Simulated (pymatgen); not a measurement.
# X-ray and neutron powder patterns of FeBiO₃

FeBiO₃ (space group P1, No. 1); a = 5.577 Å, b = 5.577 Å, c = 5.629 Å, α = 119.7°, β = 90.0° and γ = 120.0°. The two patterns below are simulations from the same structure, for Co Kα radiation (1.7903 Å) and neutrons of 1 Å (without magnetic scattering). The axis Q = 4π sin θ/λ doesn’t depend on the wavelength, so lines of the same planes stand at the same place.

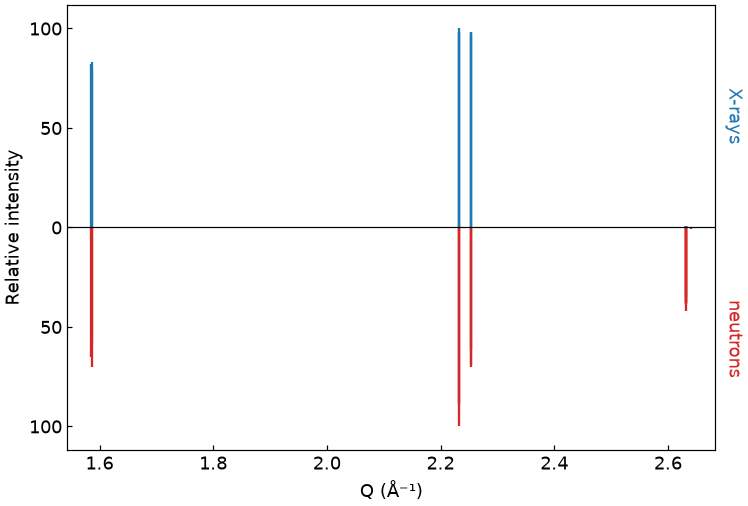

(101), at d = 2.814 Å, is the strongest line with both in the range shown. (12̄2) goes from 1 % with X-rays to 42 % with neutrons. (111̄) goes from 97 % with X-rays to 62 % with neutrons. X-rays scatter from electrons, so Bi with 83 of them outweighs O with 8, and the atoms' scattering falls off towards high Q. Neutrons scatter from nuclei, without such a fall-off, and with scattering lengths that have nothing to do with the number of electrons: 8.5 fm for Bi, 9.4 fm for Fe and 5.8 fm for O. Both patterns are scaled to their strongest line in the range shown; lines under about 0.5 % are missing.

Wall times of the underlying runs (pymatgen, FeBiO3), all on 1 thread of Arm Neoverse V1, shared host:

| run | wall time |
| --- | --- |
| X-ray powder pattern | 1.5 s |
| neutron powder pattern | 1.6 s |
